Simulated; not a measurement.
# CH4O2SW: one molecule under many settings, part 2 of 2

Gaussian basis; the settings change from run to run.

## 7. B2PLYP/def2-mTZVPP

File in.yaml:

```yaml
crystal:
  periodic: [false, false, false]
  atoms:
    - {symbol: C, position_ang: [-0.378842, -0.604179, -1.152862]}
    - {symbol: W, position_ang: [0.578812, 0.237914, 0.518500]}
    - {symbol: O, position_ang: [1.902967, -0.785407, 0.799286]}
    - {symbol: O, position_ang: [-0.622565, 0.245213, 1.954328]}
    - {symbol: S, position_ang: [1.222239, 2.171749, -0.109451]}
    - {symbol: H, position_ang: [-1.230904, 0.010968, -1.452783]}
    - {symbol: H, position_ang: [0.312467, -0.684585, -1.994298]}
    - {symbol: H, position_ang: [-0.723746, -1.608570, -0.885325]}
    - {symbol: H, position_ang: [-1.060438, 1.016896, 2.322604]}
basis:
  gaussian: {orbitals: def2-mTZVPP}
hamiltonian: {xc: {name: B2PLYP}}
output: {forces: true}
```

Command:

```
$ dft run in.yaml --threads 4 --pin off --events-out ev --progress --plain --max-ram 10444MiB
```

What it wrote:

```text
Functional definition: B2PLYP
  name "B2PLYP"
  cite "Grimme, J. Chem. Phys. 124, 034108 (2006) doi:10.1063/1.2148954"
  cite "Becke, Phys. Rev. A 38, 3098 (1988) doi:10.1103/PhysRevA.38.3098"
  cite "Lee, Yang & Parr, Phys. Rev. B 37, 785 (1988) doi:10.1103/PhysRevB.37.785"
  parameter a = 0.53
  parameter c = 0.27
  exchange = (1 - a)*b88_x + a*exact_x
  correlation = (1 - c)*lyp_c + c*(mp2_os + mp2_ss)
1455 factors; integrals over basis functions are off by at most 9.5e-4 eV
mean field evaluation 1: about -17828.6253 eV, gradient 8.3e1 eV
mean field evaluation 2: about -17828.6495 eV, gradient 8.3e1 eV
mean field evaluation 4: about -17839.1633 eV, gradient 3.0e1 eV
mean field evaluation 8: about -17840.9048 eV, gradient 4.1e-1 eV
mean field evaluation 16: about -17840.9069 eV, gradient 5.8e-4 eV
mean field -17840.90687917 eV, -655.6412348086 hartree, gradient 2.1e-6 eV, S^2 0.000000; 0 other end points of the search recorded, 0 dependent functions left out
8 core orbitals not correlated: weight in the atoms' cores, before any rotation towards them, 1.000 or more for the frozen orbitals, at most 0.000 for the correlated occupied ones
reference -17840.90703908 eV, -655.6412406850 hartree; 20, 20 occupied and 122, 122 virtual orbitals, 1455 factors
second order -37.91515023 eV of doubles, -0.00000000 eV of singles
the calculation of the forces begins
Total energy: -17851.14412964 eV, -656.0174468242 hartree
Atom 0 at    -0.378842    -0.604179    -1.152862 Å, force    -0.179452    -0.213617    -0.399820 eV/Å
Atom 1 at     0.578812     0.237914     0.518500 Å, force    -1.165357     0.362110    -0.314256 eV/Å
Atom 2 at     1.902967    -0.785407     0.799286 Å, force     1.556023    -1.189721     0.332913 eV/Å
Atom 3 at    -0.622565     0.245213     1.954328 Å, force    -0.476555    -0.192393     0.716199 eV/Å
Atom 4 at     1.222239     2.171749    -0.109451 Å, force     0.429385     1.099121    -0.366435 eV/Å
Atom 5 at    -1.230904     0.010968    -1.452783 Å, force     0.032491    -0.050463    -0.009251 eV/Å
Atom 6 at     0.312467    -0.684585    -1.994298 Å, force    -0.070197    -0.023087    -0.001566 eV/Å
Atom 7 at    -0.723746    -1.608570    -0.885325 Å, force     0.002397     0.042762    -0.046906 eV/Å
Atom 8 at    -1.060438     1.016896     2.322604 Å, force    -0.128735     0.165288     0.089123 eV/Å
Dipole moment:    -0.632910     0.050524     0.065062 e Å
```

It took 9 s on 4 threads of Arm Neoverse V1, shared host; peak memory 0.56 GiB.

Largest force 1.987 eV/Å, dipole 3.07 D.

## 8. r2SCANh/def2-SVPD

Set apart from the defaults: multiplicity 3, finite nuclei, a point charge of 0.50 e beside it, D4 dispersion.

in.yaml, as its differences from that of step 7:

```diff
@@ -13,4 +13,5 @@
 basis:
-  gaussian: {orbitals: def2-mTZVPP}
-hamiltonian: {xc: {name: B2PLYP}}
+  gaussian: {orbitals: def2-SVPD, nuclear_model: gaussian, point_charges: [{charge: 0.50, position_ang: [6.688, -0.378, -0.971]}]}
+magnetization: {spin_polarized: true, initial_magnetization: 2}
+hamiltonian: {xc: {name: r2SCANh}, dispersion: d4}
 output: {forces: true}
```

Same command.

What it wrote:

```text
Functional definition: r2SCANh
  name "r2SCANh"
  cite "Bursch, Neugebauer, Ehlert & Grimme, J. Chem. Phys. 156, 134105 (2022) doi:10.1063/5.0086040"
  cite "Furness, Kaplan, Ning, Perdew & Sun, J. Phys. Chem. Lett. 11, 8208 (2020) doi:10.1021/acs.jpclett.0c02405"
  cite "Furness, Kaplan, Ning, Perdew & Sun, J. Phys. Chem. Lett. 11, 9248 (2020) doi:10.1021/acs.jpclett.0c03077"
  parent r2scan
  parameter a = 0.1
  parameter k0 = 0.174
  parameter k1 = 0.065
  parameter a1 = 4.9479
  exchange = (1 - a)*r2scan_x(k0 = k0, k1 = k1, a1 = a1) + a*exact_x
  correlation = r2scan_c
1381 factors; their error is unknown
mean field evaluation 1: about -17831.5486 eV, gradient 6.4e1 eV
mean field evaluation 2: about -17665.2363 eV, gradient 1.9e2 eV
mean field evaluation 4: about -17844.8328 eV, gradient 2.8e1 eV
mean field evaluation 8: about -17848.0470 eV, gradient 5.9e-1 eV
mean field evaluation 16: about -17848.0978 eV, gradient 4.9e-2 eV
mean field evaluation 32: about -17848.0981 eV, gradient 5.9e-5 eV
mean field evaluation 64: about -17847.9352 eV, gradient 1.5e0 eV
mean field -17848.09811040 eV, -655.9055076816 hartree, gradient 8.4e-6 eV, S^2 2.010315; 8 other end points of the search recorded, 0 dependent functions left out
the calculation of the forces begins
reference -17848.09814056 eV, -655.9055087900 hartree; 29, 27 occupied and 131, 133 virtual orbitals, 1381 factors
Total energy: -17848.15890904 eV, -655.9077419905 hartree
Atom 0 at    -0.378842    -0.604179    -1.152862 Å, force     0.357583    -0.029941     0.194114 eV/Å
Atom 1 at     0.578812     0.237914     0.518500 Å, force    -2.015641    -4.220738     1.410086 eV/Å
Atom 2 at     1.902967    -0.785407     0.799286 Å, force     1.509711    -0.684576    -0.355243 eV/Å
Atom 3 at    -0.622565     0.245213     1.954328 Å, force    -0.756853     0.575735     0.666499 eV/Å
Atom 4 at     1.222239     2.171749    -0.109451 Å, force     1.617889     4.535265    -1.554789 eV/Å
Atom 5 at    -1.230904     0.010968    -1.452783 Å, force    -0.241992     0.150928    -0.078883 eV/Å
Atom 6 at     0.312467    -0.684585    -1.994298 Å, force     0.068701    -0.012982    -0.313330 eV/Å
Atom 7 at    -0.723746    -1.608570    -0.885325 Å, force    -0.205169    -0.206923    -0.076798 eV/Å
Atom 8 at    -1.060438     1.016896     2.322604 Å, force    -0.302670    -0.094858     0.092117 eV/Å
Dipole moment:    -0.606255     0.376965     0.010100 e Å
```

Wall time 27 s (4 threads of Arm Neoverse V1, shared host); peak memory 0.71 GiB.

Largest force 5.060 eV/Å, dipole 3.43 D, ⟨S²⟩ 2.010.

## 9. revPBE/def2-TZVP

Options: finite nuclei.

in.yaml, as its differences from that of step 8:

```diff
@@ -13,5 +13,3 @@
 basis:
-  gaussian: {orbitals: def2-SVPD, nuclear_model: gaussian, point_charges: [{charge: 0.50, position_ang: [6.688, -0.378, -0.971]}]}
-magnetization: {spin_polarized: true, initial_magnetization: 2}
-hamiltonian: {xc: {name: r2SCANh}, dispersion: d4}
-output: {forces: true}
+  gaussian: {orbitals: def2-TZVP, nuclear_model: gaussian}
+hamiltonian: {xc: {name: revPBE}}
```

Launched as before.

What it wrote:

```text
Functional definition: revPBE
  name "revPBE"
  cite "Zhang & Yang, Phys. Rev. Lett. 80, 890 (1998) doi:10.1103/PhysRevLett.80.890"
  cite "Perdew, Burke & Ernzerhof, Phys. Rev. Lett. 77, 3865 (1996) doi:10.1103/PhysRevLett.77.3865"
  parameter kappa = 1.245
  parameter beta = 0.06672455060314922
  exchange = pbe_x(kappa = kappa, mu = beta*pi^2/3)
  correlation = pbe_c(beta = beta)
1243 factors; their error is unknown
mean field evaluation 1: about -17842.1359 eV, gradient 1.1e2 eV
mean field evaluation 2: about -17610.0404 eV, gradient 3.1e2 eV
mean field evaluation 4: about -17859.7253 eV, gradient 4.4e1 eV
mean field evaluation 8: about -17863.2316 eV, gradient 5.6e0 eV
mean field evaluation 16: about -17863.2810 eV, gradient 2.6e-2 eV
mean field -17863.28100472 eV, -656.4634687565 hartree, gradient 1.1e-5 eV, S^2 0.000000; 0 other end points of the search recorded, 0 dependent functions left out
reference -17863.28105514 eV, -656.4634706096 hartree; 28, 28 occupied and 166, 166 virtual orbitals, 1243 factors
Total energy: -17863.28105514 eV, -656.4634706096 hartree
```

Wall time 2.1 s (4 threads of Arm Neoverse V1, shared host).

## 10. SPW92/def2-TZVP

in.yaml, as its differences from that of step 9:

```diff
@@ -13,3 +13,4 @@
 basis:
-  gaussian: {orbitals: def2-TZVP, nuclear_model: gaussian}
-hamiltonian: {xc: {name: revPBE}}
+  gaussian: {orbitals: def2-TZVP}
+hamiltonian: {xc: {name: SPW92}}
+output: {forces: true}
```

Same command.

What it wrote:

```text
Functional definition: SPW92
  name "SPW92"
  cite "Dirac, Proc. Camb. Phil. Soc. 26, 376 (1930) doi:10.1017/S0305004100016108"
  cite "Slater, Phys. Rev. 81, 385 (1951) doi:10.1103/PhysRev.81.385"
  cite "Perdew & Wang, Phys. Rev. B 45, 13244 (1992) doi:10.1103/PhysRevB.45.13244"
  exchange = slater_x
  correlation = pw_c
1243 factors; their error is unknown
mean field evaluation 1: about -17762.7722 eV, gradient 1.1e2 eV
mean field evaluation 2: about -17526.7351 eV, gradient 3.1e2 eV
mean field evaluation 4: about -17782.0894 eV, gradient 4.4e1 eV
mean field evaluation 8: about -17785.3760 eV, gradient 5.2e0 eV
mean field evaluation 16: about -17785.4212 eV, gradient 2.8e-2 eV
mean field -17785.42123813 eV, -653.6021751097 hartree, gradient 3.5e-5 eV, S^2 0.000000; 0 other end points of the search recorded, 0 dependent functions left out
the calculation of the forces begins
reference -17785.42127494 eV, -653.6021764625 hartree; 28, 28 occupied and 166, 166 virtual orbitals, 1243 factors
Total energy: -17785.42127494 eV, -653.6021764625 hartree
Atom 0 at    -0.378842    -0.604179    -1.152862 Å, force     0.244926     0.223636     0.444120 eV/Å
Atom 1 at     0.578812     0.237914     0.518500 Å, force    -0.840679     0.138492    -0.214400 eV/Å
Atom 2 at     1.902967    -0.785407     0.799286 Å, force     0.550349    -0.375178     0.100696 eV/Å
Atom 3 at    -0.622565     0.245213     1.954328 Å, force     0.381311    -0.524978    -0.322775 eV/Å
Atom 4 at     1.222239     2.171749    -0.109451 Å, force     0.066475     0.102387    -0.041343 eV/Å
Atom 5 at    -1.230904     0.010968    -1.452783 Å, force    -0.226228     0.194109    -0.076277 eV/Å
Atom 6 at     0.312467    -0.684585    -1.994298 Å, force     0.207572    -0.019553    -0.243669 eV/Å
Atom 7 at    -0.723746    -1.608570    -0.885325 Å, force    -0.074384    -0.277484     0.086754 eV/Å
Atom 8 at    -1.060438     1.016896     2.322604 Å, force    -0.309343     0.538569     0.266894 eV/Å
Dipole moment:    -0.697524     0.059879     0.036420 e Å
```

Run time: 1.6 s. Hardware: 4 threads of Arm Neoverse V1, shared host.

Largest force 0.879 eV/Å, dipole 3.37 D.

## 11. All runs side by side

| level | charge | multiplicity | geometry | functions | energy (eV) | time |
| --- | --- | --- | --- | --- | --- | --- |
| CAM-B3LYP/def2-mTZVPP | 0 | 1 | relaxed | 150 | -17859.960 | 10 s |
| B3LYP5/def2-mTZVP | 0 | 3 | shaken | 137 | -17853.954 | 14 s |
| BHLYP/def2-SVPD | -1 | 2 | relaxed | 160 | -17848.222 | 17 s |
| PBE-QIDH/def2-mTZVPP | 0 | 1 | relaxed | 150 | -17874.387 | 9.5 s |
| LC-wPBE/def2-SVPD | 0 | 1 | relaxed | 160 | -17848.169 | 8 s |
| B2PLYP/def2-mTZVPP | 0 | 1 | relaxed | 150 | -17851.144 | 9 s |
| r2SCANh/def2-SVPD | 0 | 3 | relaxed, point charge | 160 | -17848.159 | 27 s |
| revPBE/def2-TZVP | 0 | 1 | relaxed | 194 | -17863.281 | 2.1 s |
| SPW92/def2-TZVP | 0 | 1 | relaxed | 194 | -17785.421 | 1.6 s |

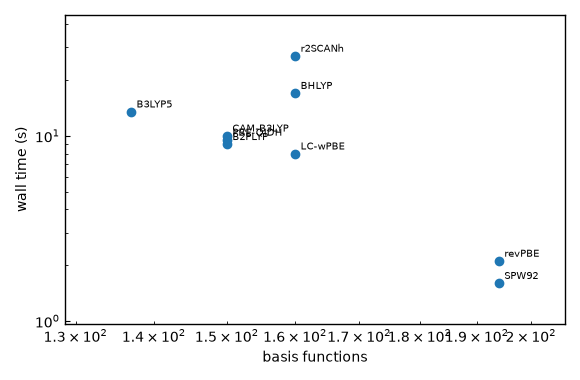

Wall time against the number of basis functions (shared host).

## 12. Results

The summary covers parts 1 to 2.

```
                                         quantity                    value
                                             runs                        9
                                         quickest   SPW92/def2-TZVP, 1.6 s
                                          slowest  r2SCANh/def2-SVPD, 27 s
spread of total energies, same state and geometry                  89.0 eV
                  dipole, same state and geometry           3.07 to 3.39 D
```

In words: r2SCANh/def2-SVPD took 17 times as long as SPW92/def2-TZVP. The jobs differ in tasks and options as well as level. Total energies at one charge and spin differ by 89 eV between levels, so only differences within one level mean anything. Some of these runs are scalar-relativistic and others not, which shifts the totals of all-electron atoms past neon by eV; core potentials, where a basis has them, take the core out of the total altogether. At the PBE0-D4/def2-TZVP geometry and in the same state, runs without warnings or point charges leave forces up to 1.99 eV/Å (B2PLYP/def2-mTZVPP). At that geometry and state the dipole changes by 11 % between the lowest and highest value.
